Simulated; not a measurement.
**Molecular dynamics, with input and output: C2H9OSbSi (part 1 of 3)**

The run: molecular dynamics of C2H9OSbSi. Method and program: RKS BLYP/def2-SVP.

The geometry comes from this level: PBE0-D4/def2-TZVP. Figures and captions count atoms from 1; the log counts them from 0 in places.

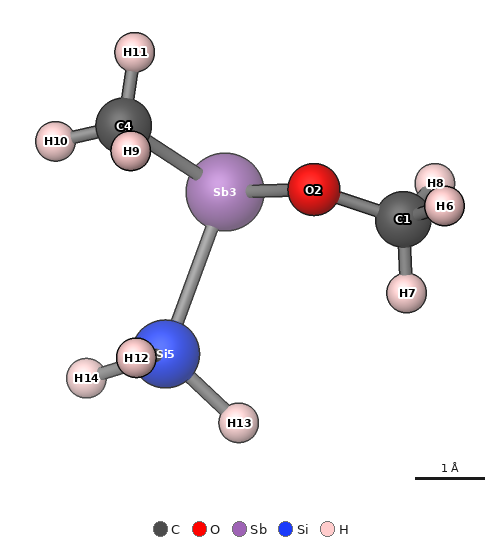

Figure 1. The starting structure (ball-and-stick view, seen at a tilt; atoms are numbered from 1 in the order of the input). Sticks mark near contacts.

### Input
```yaml
crystal:
  periodic: [false, false, false]
  atoms:
    - {symbol: C, position_ang: [-2.199895, 0.809217, 0.786962]}
    - {symbol: O, position_ang: [-1.124007, -0.092050, 0.823958]}
    - {symbol: Sb, position_ang: [-0.367507, -0.698659, -0.908648]}
    - {symbol: C, position_ang: [0.933134, -2.081374, 0.093384]}
    - {symbol: Si, position_ang: [1.434109, 1.165406, -0.974716]}
    - {symbol: H, position_ang: [-2.562427, 0.942070, 1.810200]}
    - {symbol: H, position_ang: [-1.906431, 1.796814, 0.404014]}
    - {symbol: H, position_ang: [-3.037757, 0.444789, 0.176245]}
    - {symbol: H, position_ang: [1.256810, -1.623525, 1.027680]}
    - {symbol: H, position_ang: [1.799438, -2.302774, -0.531562]}
    - {symbol: H, position_ang: [0.389689, -3.002770, 0.299185]}
    - {symbol: H, position_ang: [2.229247, 1.159178, 0.283341]}
    - {symbol: H, position_ang: [0.788415, 2.497395, -1.132628]}
    - {symbol: H, position_ang: [2.354583, 0.957285, -2.128616]}
basis:
  gaussian: {orbitals: def2-SVP}
hamiltonian: {xc: {name: BLYP}}
md: {timestep: 0.5 fs, n_steps: 50, ensemble: nvt_nose_hoover, temperature: 500, initial_velocities: maxwell_boltzmann, seed: 124}
```

Launch command:
```bash
dft run in.yaml --threads 4 --pin off --events-out ev --progress --plain --max-ram 11315MiB
```

### Log
```
Functional definition: BLYP
  name "BLYP"
  cite "Becke, Phys. Rev. A 38, 3098 (1988) doi:10.1103/PhysRevA.38.3098"
  cite "Lee, Yang & Parr, Phys. Rev. B 37, 785 (1988) doi:10.1103/PhysRevB.37.785"
  parameter beta = 0.0042
  parameter a = 0.04918
  parameter b = 0.132
  parameter c = 0.2533
  parameter d = 0.349
  exchange = b88_x(beta = beta)
  correlation = lyp_c(a = a, b = b, c = c, d = d)
1493 factors; their error is unknown
mean field evaluation 1: about -18657.2845 eV, gradient 8.1e1 eV
mean field evaluation 2: about -18538.7221 eV, gradient 2.0e2 eV
mean field evaluation 4: about -18672.9621 eV, gradient 1.2e1 eV
mean field evaluation 8: about -18673.3698 eV, gradient 1.9e-1 eV
mean field evaluation 16: about -18673.3071 eV, gradient 1.6e-3 eV
mean field -18673.30708743 eV, -686.2313782409 hartree, gradient 1.9e-5 eV, S^2 0.000000; 0 other end points of the search recorded, 0 dependent functions left out
the calculation of the forces begins
reference -18673.30746955 eV, -686.2313922836 hartree; 33, 33 occupied and 98, 98 virtual orbitals, 1493 factors
md step     0: t =     0.00 fs  T =   500.0 K  F+E_penalty+E_count = -18673.30708743 eV  E_kin = 0.775560 eV  conserved = -18672.53152743 eV  (30 SCF iters)
these checks for a lower state are left out or cut short: starts, cluster_reference, orbital_swaps, neighbouring_geometries, increment
1493 factors; their error is unknown
mean field -18673.25184058 eV, -686.2293479565 hartree, gradient 1.8e-5 eV, S^2 0.000000; 0 other end points of the search recorded, 0 dependent functions left out
the calculation of the forces begins
reference -18673.25222220 eV, -686.2293619808 hartree; 33, 33 occupied and 98, 98 virtual orbitals, 1493 factors
md step     1: t =     0.50 fs  T =   464.7 K  F+E_penalty+E_count = -18673.25184058 eV  E_kin = 0.720773 eV  conserved = -18672.53106827 eV  (31 SCF iters)
[... from here on the SCF iterations and repeated set-up lines of each step are left out, up to the last step ...]
md step     2: t =     1.00 fs  T =   404.6 K  F+E_penalty+E_count = -18673.15692350 eV  E_kin = 0.627589 eV  conserved = -18672.52933764 eV  (31 SCF iters)
md step     3: t =     1.50 fs  T =   337.8 K  F+E_penalty+E_count = -18673.05092861 eV  E_kin = 0.524016 eV  conserved = -18672.52692376 eV  (31 SCF iters)
md step     4: t =     2.00 fs  T =   287.7 K  F+E_penalty+E_count = -18672.97144118 eV  E_kin = 0.446228 eV  conserved = -18672.52523865 eV  (31 SCF iters)
md step     5: t =     2.50 fs  T =   269.9 K  F+E_penalty+E_count = -18672.94407993 eV  E_kin = 0.418698 eV  conserved = -18672.52542861 eV  (31 SCF iters)
md step     6: t =     3.00 fs  T =   283.0 K  F+E_penalty+E_count = -18672.96610908 eV  E_kin = 0.438993 eV  conserved = -18672.52719451 eV  (31 SCF iters)
md step     7: t =     3.50 fs  T =   310.5 K  F+E_penalty+E_count = -18673.01059344 eV  E_kin = 0.481564 eV  conserved = -18672.52915188 eV  (31 SCF iters)
md step     8: t =     4.00 fs  T =   332.8 K  F+E_penalty+E_count = -18673.04630622 eV  E_kin = 0.516284 eV  conserved = -18672.53020132 eV  (31 SCF iters)
md step     9: t =     4.50 fs  T =   338.2 K  F+E_penalty+E_count = -18673.05452776 eV  E_kin = 0.524602 eV  conserved = -18672.53017370 eV  (32 SCF iters)
md step    10: t =     5.00 fs  T =   324.7 K  F+E_penalty+E_count = -18673.03279340 eV  E_kin = 0.503639 eV  conserved = -18672.52947816 eV  (32 SCF iters)
md step    11: t =     5.50 fs  T =   297.5 K  F+E_penalty+E_count = -18672.98961812 eV  E_kin = 0.461442 eV  conserved = -18672.52857850 eV  (32 SCF iters)
md step    12: t =     6.00 fs  T =   264.6 K  F+E_penalty+E_count = -18672.93764972 eV  E_kin = 0.410372 eV  conserved = -18672.52776145 eV  (32 SCF iters)
md step    13: t =     6.50 fs  T =   233.7 K  F+E_penalty+E_count = -18672.88905279 eV  E_kin = 0.362475 eV  conserved = -18672.52714153 eV  (32 SCF iters)
md step    14: t =     7.00 fs  T =   211.0 K  F+E_penalty+E_count = -18672.85341244 eV  E_kin = 0.327322 eV  conserved = -18672.52673571 eV  (33 SCF iters)
md step    15: t =     7.50 fs  T =   200.7 K  F+E_penalty+E_count = -18672.83715832 eV  E_kin = 0.311351 eV  conserved = -18672.52653655 eV  (33 SCF iters)
md step    16: t =     8.00 fs  T =   204.9 K  F+E_penalty+E_count = -18672.84350114 eV  E_kin = 0.317780 eV  conserved = -18672.52654353 eV  (33 SCF iters)
md step    17: t =     8.50 fs  T =   223.4 K  F+E_penalty+E_count = -18672.87233776 eV  E_kin = 0.346493 eV  conserved = -18672.52677519 eV  (33 SCF iters)
md step    18: t =     9.00 fs  T =   253.9 K  F+E_penalty+E_count = -18672.91997675 eV  E_kin = 0.393784 eV  conserved = -18672.52725304 eV  (31 SCF iters)
md step    19: t =     9.50 fs  T =   291.5 K  F+E_penalty+E_count = -18672.97888644 eV  E_kin = 0.452125 eV  conserved = -18672.52798073 eV  (32 SCF iters)
md step    20: t =    10.00 fs  T =   329.0 K  F+E_penalty+E_count = -18673.03782074 eV  E_kin = 0.510321 eV  conserved = -18672.52891047 eV  (32 SCF iters)
md step    21: t =    10.50 fs  T =   357.5 K  F+E_penalty+E_count = -18673.08280952 eV  E_kin = 0.554537 eV  conserved = -18672.52990354 eV  (32 SCF iters)
md step    22: t =    11.00 fs  T =   368.0 K  F+E_penalty+E_count = -18673.09962953 eV  E_kin = 0.570828 eV  conserved = -18672.53067477 eV  (31 SCF iters)
md step    23: t =    11.50 fs  T =   354.5 K  F+E_penalty+E_count = -18673.07846149 eV  E_kin = 0.549808 eV  conserved = -18672.53077495 eV  (30 SCF iters)
md step    24: t =    12.00 fs  T =   318.0 K  F+E_penalty+E_count = -18673.02064970 eV  E_kin = 0.493244 eV  conserved = -18672.52976608 eV  (31 SCF iters)
md step    25: t =    12.50 fs  T =   270.4 K  F+E_penalty+E_count = -18672.94454427 eV  E_kin = 0.419413 eV  conserved = -18672.52770845 eV  (31 SCF iters)
md step    26: t =    13.00 fs  T =   232.4 K  F+E_penalty+E_count = -18672.88330435 eV  E_kin = 0.360456 eV  conserved = -18672.52562022 eV  (31 SCF iters)
md step    27: t =    13.50 fs  T =   223.7 K  F+E_penalty+E_count = -18672.86901832 eV  E_kin = 0.346963 eV  conserved = -18672.52501366 eV  (31 SCF iters)
md step    28: t =    14.00 fs  T =   249.8 K  F+E_penalty+E_count = -18672.91078961 eV  E_kin = 0.387502 eV  conserved = -18672.52644945 eV  (32 SCF iters)
md step    29: t =    14.50 fs  T =   297.5 K  F+E_penalty+E_count = -18672.98685407 eV  E_kin = 0.461391 eV  conserved = -18672.52887115 eV  (32 SCF iters)
md step    30: t =    15.00 fs  T =   343.4 K  F+E_penalty+E_count = -18673.05961994 eV  E_kin = 0.532607 eV  conserved = -18672.53071939 eV  (32 SCF iters)
md step    31: t =    15.50 fs  T =   368.4 K  F+E_penalty+E_count = -18673.09858774 eV  E_kin = 0.571381 eV  conserved = -18672.53125284 eV  (33 SCF iters)
md step    32: t =    16.00 fs  T =   365.0 K  F+E_penalty+E_count = -18673.09245459 eV  E_kin = 0.566190 eV  conserved = -18672.53066921 eV  (33 SCF iters)
md step    33: t =    16.50 fs  T =   337.0 K  F+E_penalty+E_count = -18673.04743695 eV  E_kin = 0.522673 eV  conserved = -18672.52951945 eV  (33 SCF iters)
md step    34: t =    17.00 fs  T =   294.2 K  F+E_penalty+E_count = -18672.97952262 eV  E_kin = 0.456337 eV  conserved = -18672.52826523 eV  (33 SCF iters)
md step    35: t =    17.50 fs  T =   248.5 K  F+E_penalty+E_count = -18672.90731892 eV  E_kin = 0.385511 eV  conserved = -18672.52717466 eV  (33 SCF iters)
md step    36: t =    18.00 fs  T =   210.7 K  F+E_penalty+E_count = -18672.84756344 eV  E_kin = 0.326808 eV  conserved = -18672.52637423 eV  (33 SCF iters)
md step    37: t =    18.50 fs  T =   188.7 K  F+E_penalty+E_count = -18672.81280093 eV  E_kin = 0.292731 eV  conserved = -18672.52591695 eV  (33 SCF iters)
md step    38: t =    19.00 fs  T =   187.3 K  F+E_penalty+E_count = -18672.81029098 eV  E_kin = 0.290541 eV  conserved = -18672.52582140 eV  (31 SCF iters)
md step    39: t =    19.50 fs  T =   207.5 K  F+E_penalty+E_count = -18672.84157737 eV  E_kin = 0.321813 eV  conserved = -18672.52608164 eV  (33 SCF iters)
md step    40: t =    20.00 fs  T =   246.6 K  F+E_penalty+E_count = -18672.90252928 eV  E_kin = 0.382468 eV  conserved = -18672.52667069 eV  (33 SCF iters)
md step    41: t =    20.50 fs  T =   298.6 K  F+E_penalty+E_count = -18672.98379782 eV  E_kin = 0.463227 eV  conserved = -18672.52754284 eV  (33 SCF iters)
md step    42: t =    21.00 fs  T =   354.9 K  F+E_penalty+E_count = -18673.07166018 eV  E_kin = 0.550448 eV  conserved = -18672.52862903 eV  (33 SCF iters)
md step    43: t =    21.50 fs  T =   404.5 K  F+E_penalty+E_count = -18673.14934227 eV  E_kin = 0.627479 eV  conserved = -18672.52980662 eV  (32 SCF iters)
md step    44: t =    22.00 fs  T =   436.4 K  F+E_penalty+E_count = -18673.19925992 eV  E_kin = 0.676953 eV  conserved = -18672.53083983 eV  (32 SCF iters)
md step    45: t =    22.50 fs  T =   441.5 K  F+E_penalty+E_count = -18673.20700834 eV  E_kin = 0.684839 eV  conserved = -18672.53132297 eV  (32 SCF iters)
md step    46: t =    23.00 fs  T =   416.9 K  F+E_penalty+E_count = -18673.16768558 eV  E_kin = 0.646695 eV  conserved = -18672.53075518 eV  (32 SCF iters)
md step    47: t =    23.50 fs  T =   370.3 K  F+E_penalty+E_count = -18673.09295225 eV  E_kin = 0.574347 eV  conserved = -18672.52893640 eV  (32 SCF iters)
md step    48: t =    24.00 fs  T =   320.5 K  F+E_penalty+E_count = -18673.01282632 eV  E_kin = 0.497120 eV  conserved = -18672.52654192 eV  (32 SCF iters)
md step    49: t =    24.50 fs  T =   290.6 K  F+E_penalty+E_count = -18672.96451842 eV  E_kin = 0.450722 eV  conserved = -18672.52508785 eV  (32 SCF iters)
these checks for a lower state are left out or cut short: starts, cluster_reference, orbital_swaps, neighbouring_geometries, increment
1493 factors; their error is unknown
mean field -18672.97007602 eV, -686.2189933000 hartree, gradient 2.7e-5 eV, S^2 0.000000; 0 other end points of the search recorded, 0 dependent functions left out
the calculation of the forces begins
reference -18672.97046334 eV, -686.2190075337 hartree; 33, 33 occupied and 98, 98 virtual orbitals, 1493 factors
1493 factors; their error is unknown
mean field evaluation 416: about -18655.4854 eV, gradient 8.3e1 eV
mean field -18672.97007602 eV, -686.2189933000 hartree, gradient 2.7e-5 eV, S^2 0.000000; 1 other end points of the search recorded, 0 dependent functions left out
the calculation of the forces begins
reference -18672.97046334 eV, -686.2190075337 hartree; 33, 33 occupied and 98, 98 virtual orbitals, 1493 factors
md step    50: t =    25.00 fs  T =   294.1 K  F+E_penalty+E_count = -18672.97007602 eV  E_kin = 0.456135 eV  conserved = -18672.52567723 eV  (30 SCF iters)
```

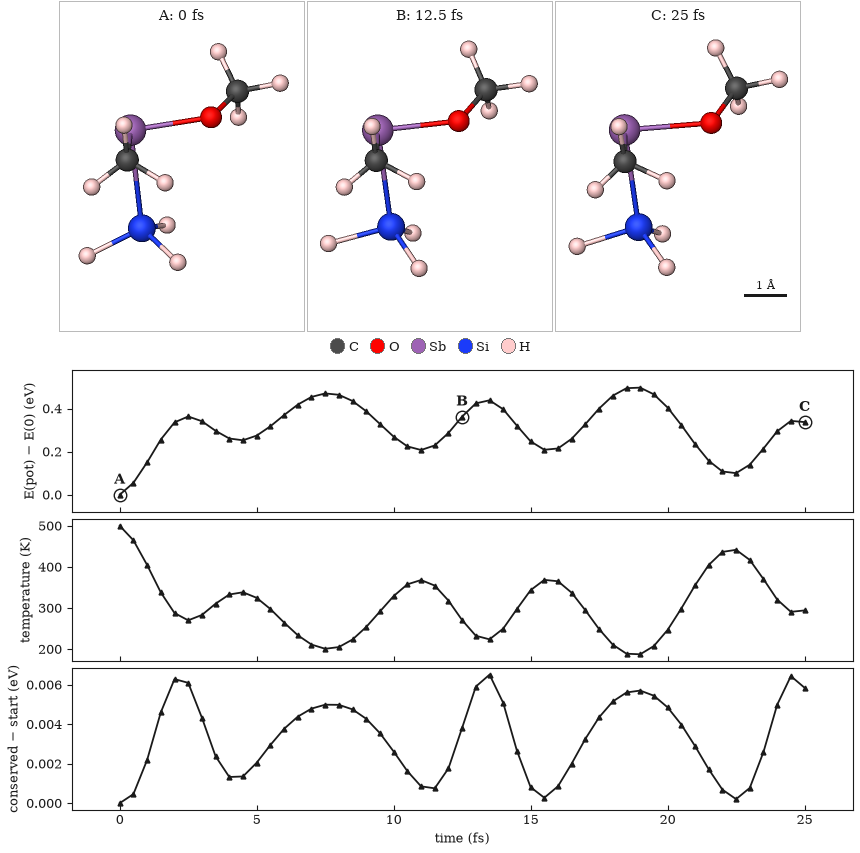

Figure 2. Frames of the molecular dynamics (ball-and-stick, seen at a tilt) above the curves, on which the letters mark them. The trajectory kept here has 51 frames over 25 fs. The temperature starts at 500 K, ranges from 187 to 500 K and averages 304 K over the second half. The potential energy ends 0.337 eV above its first value. The conserved quantity stays within 0.0065 eV. After an unweighted best fit of the last frame on the first, the root-mean-square displacement is 0.18 Å.

```
Total energy: -18672.97046334 eV, -686.2190075337 hartree
Atom 0 at    -2.280784     0.776479     0.872317 Å, force     0.072407    -1.098926     0.947622 eV/Å
Atom 1 at    -1.053243     0.069454     0.890470 Å, force     0.486109    -0.168954    -0.293500 eV/Å
Atom 2 at    -0.367760    -0.700969    -0.950651 Å, force    -0.306524    -0.196561     0.902713 eV/Å
Atom 3 at     0.980913    -2.103465     0.185963 Å, force    -3.210772     1.975983     2.337392 eV/Å
Atom 4 at     1.413207     1.129028    -0.927949 Å, force     1.593688    -0.204743    -0.838872 eV/Å
Atom 5 at    -2.639759     0.839577     1.938034 Å, force     0.174821     0.279108    -0.310082 eV/Å
Atom 6 at    -2.203597     1.784833     0.442252 Å, force    -0.185085     0.455321    -0.252951 eV/Å
Atom 7 at    -3.031501     0.146963     0.368593 Å, force    -0.671218     0.297862    -0.428648 eV/Å
Atom 8 at     1.183137    -1.601423     1.174492 Å, force    -0.240387    -0.313911    -0.550119 eV/Å
Atom 9 at     1.841449    -2.262537    -0.306261 Å, force     3.778154    -0.651186    -2.241155 eV/Å
Atom 10 at     0.443941    -3.025326     0.316074 Å, force    -0.539815    -0.896281     0.235616 eV/Å
Atom 11 at     2.424283     1.024903     0.227592 Å, force    -0.464915     0.035174    -0.369462 eV/Å
Atom 12 at     0.993133     2.542901    -1.100399 Å, force    -0.292470     0.229628     0.123088 eV/Å
Atom 13 at     2.184790     0.801073    -2.257689 Å, force    -0.193994     0.257486     0.738359 eV/Å
Dipole moment:    -0.129725    -0.175377    -0.195246 e Å
```

### Trajectory as extended XYZ (Å, eV, eV/Å), 33 of the 51 frames kept, from step=0 to step=50
```
14
Properties=species:S:1:pos:R:3:forces:R:3 step=0 time_fs=0.0 energy=-18673.30709 temperature=500.0
C    -2.1999    0.8092    0.7870    0.0700  -0.0730   0.0424
O    -1.1240   -0.0921    0.8240   -0.0071  -0.0024   1.1454
Sb   -0.3675   -0.6987   -0.9086   -0.2378  -0.3200  -1.6060
C     0.9331   -2.0814    0.0934    0.1770  -0.1569   0.0913
Si    1.4341    1.1654   -0.9747    0.1256   0.1027  -0.0277
H    -2.5624    0.9421    1.8102   -0.2439   0.1159   0.5428
H    -1.9064    1.7968    0.4040    0.0485   0.5849  -0.1828
H    -3.0378    0.4448    0.1762   -0.5291  -0.1016  -0.3050
H     1.2568   -1.6235    1.0277    0.1621   0.2010   0.4869
H     1.7994   -2.3028   -0.5316    0.4478  -0.1389  -0.2981
H     0.3897   -3.0028    0.2992   -0.2658  -0.4893   0.1199
H     2.2292    1.1592    0.2833    0.1560   0.0369   0.2115
H     0.7884    2.4974   -1.1326   -0.0918   0.2432  -0.0177
H     2.3546    0.9573   -2.1286    0.1884  -0.0024  -0.2030
14
Properties=species:S:1:pos:R:3:forces:R:3 step=2 time_fs=1.0 energy=-18673.15692 temperature=404.6
C    -2.2037    0.8061    0.7868    0.1476  -0.2915   0.5435
O    -1.1165   -0.0857    0.8170   -0.1160  -0.1144   1.3085
Sb   -0.3672   -0.6984   -0.9089   -0.2518  -0.3258  -1.6876
C     0.9321   -2.0802    0.0913   -1.1860   0.9446   1.8677
Si    1.4314    1.1624   -0.9713   -0.3513   0.5403   0.0318
H    -2.5640    0.9304    1.8250   -0.0911   0.1240   0.1773
H    -1.8780    1.7789    0.4123   -0.1607   0.8286  -0.2791
H    -3.0462    0.4252    0.1941   -0.5037  -0.0015  -0.3897
H     1.2653   -1.6114    1.0388   -0.1073  -0.0712   0.0016
H     1.7600   -2.2873   -0.4890    2.3824  -0.6018  -1.7243
H     0.3991   -2.9929    0.2919   -0.5447  -0.8714   0.2653
H     2.2423    1.1506    0.2640    0.2375   0.0460   0.3845
H     0.7930    2.5275   -1.1373    0.0970  -0.1728   0.0382
H     2.3202    0.9272   -2.1160    0.4478  -0.0331  -0.5377
```

The run behind this (14 atoms in its input) took 90 s (wall time) on 4 threads of Intel Xeon Platinum 8259CL. The host was shared, so the time is rough. The program was a development build.
